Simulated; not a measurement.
# How fast a defect catches an electron: V_Br(2) in Li₆MgBr₈

A Br vacancy (V_Br(2)) in Li₆MgBr₈ (Fm3̄m), in a supercell of 60 atoms. It takes up an electron and goes from charge +1 to 0, without light: the energy goes into the lattice (r²SCAN curves).

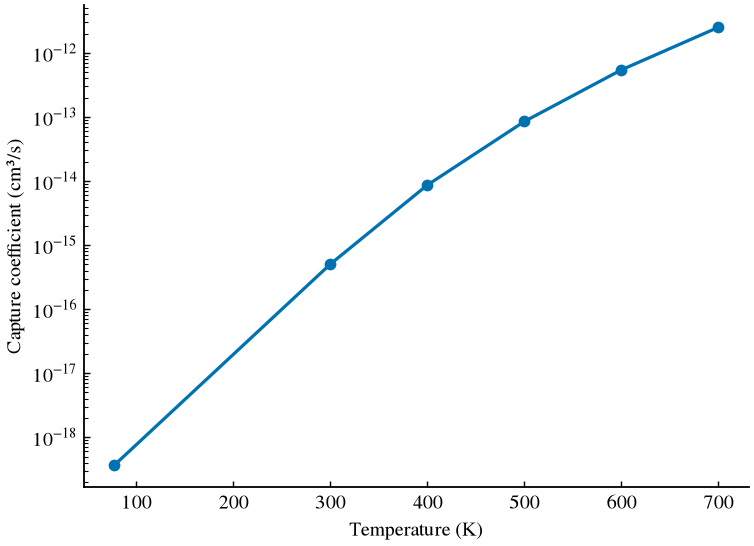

At 300 K the coefficient is 5.0 × 10⁻¹⁶ cm³/s. With 1 × 10¹⁶ such defects per cm³ a free electron would last about 0.20 s if nothing else caught it; capture with light isn't counted. From 77 to 700 K it changes by a factor of 6.9 × 10⁶, upwards, as is usual for capture by vibrations. Only one effective coordinate of the defect is counted, no long-range polar vibration of the host. In r²SCAN each capture sets 1.35 eV free, which goes into vibrations. Such rates depend exponentially on the curves, so errors of a power of ten are common. The host's structure is taken as given; whether Li₆MgBr₈ has it at room conditions isn't tested.

Values given without a source come from calculations.

Wall times in the study that this comes from, which may hold more runs than are used here, all on 4 threads of Arm Neoverse V1, shared host:

| run | level | formula | atoms | charge | k-mesh | cutoff | runs | wall time |
| --- | --- | --- | --- | --- | --- | --- | --- | --- |
| relaxation of atoms | r2SCAN | Li24Mg4Br31 | 59 | +1 | 1×1×1 | 500 eV | 1 | 66 s |
| relaxation of atoms | r2SCAN, spin-polarised | Li24Mg4Br31 | 59 | 0 | 1×1×1 | 500 eV | 1 | 3.1 min |
| relaxation of atoms | r2SCAN | Li6MgBr8 | 60 | 0 | 1×1×1 | 500 eV | 1 | 74 s |
| SCF, from a saved state | r2SCAN | Li24Mg4Br31 | 59 | +1 | 1×1×1 | 500 eV | 6 | 9.4 to 22 s each |
| SCF, from a saved state | r2SCAN, spin-polarised | Li24Mg4Br31 | 59 | 0 | 1×1×1 | 500 eV | 6 | 18 to 70 s each |
| SCF and fields at the nuclei, from a saved state | r2SCAN, spin-polarised | Li24Mg4Br31 | 59 | 0 | 1×1×1 | 500 eV | 1 | 37 s |
| SCF | r2SCAN | Li6MgBr8 | 60 | 0 | 1×1×1 | 500 eV | 1 | 24 s |
| SCF and bands | r2SCAN | Li6MgBr8 | 15 | 0 | 5×5×5 | 500 eV | 2 | 22 to 30 s each |
| SCF | r2SCAN, spin-polarised | Li24Mg4Br31 | 59 | 0 | 1×1×1 | 820 eV | 1 | 2.3 min |
| SCF, from a saved state | r2SCAN, spin-polarised | Li24Mg4Br31 | 59 | 0 | 1×1×1 | 820 eV | 4 | 2.2 to 2.3 min each |
| SCF and states at listed k-points, from a saved state | r2SCAN | Li6MgBr8 | 15 | 0 | 5×5×5 | 500 eV | 1 | 7.7 s |
| capture-carriers (post-processing) | r2SCAN | Li24Mg4Br31 | 59 | 0 | – | – | 1 | 0.27 s |

Each time is that of one step. Some steps read the files of earlier runs, which need not all be listed here.
